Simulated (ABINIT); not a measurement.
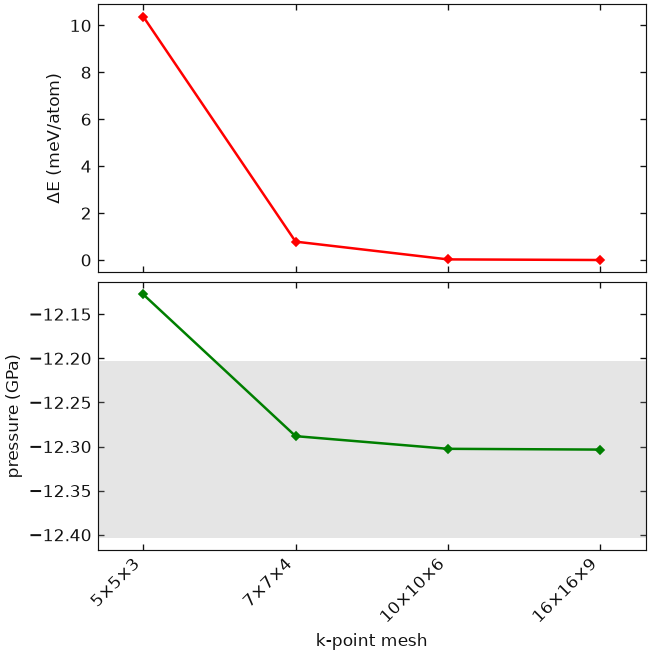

One cell, run at 4 values of the k-point mesh.
C (P6_3/mmc, 4 atoms in the cell); ABINIT, Kohn-Sham DFT of a periodic cell, LDA, JTH PAW LDA v2.0; cutoff 544.23 eV, Fermi–Dirac smearing of 0.05 eV.
ΔE is the free energy less its value at the densest setting, 16×16×9.
Dashed lines or grey bands mark the tolerance: 0.1 GPa.

From which setting is the free energy converged to 1 meV/atom?

The free energy is within 1 meV/atom of the densest setting's value from 7×7×4 on. It is off by +10 meV/atom at 5×5×3. The system has a gap, so the error falls steeply with the mesh.

How does the pressure behave (tolerance 0.1 GPa)?

The pressure is within 0.1 GPa of the densest setting's value from 7×7×4 on. It is −12.13 GPa at 5×5×3 and −12.30 GPa at 16×16×9.

Time and hardware: 4 timed runs behind this (LDA single point; inputs of 4 atoms) took 2 to 19 s of wall time each, on one thread of Arm Neoverse V2. Launch command: `abinit run.abi > log 2>&1`. The hosts were shared, so the times are rough.
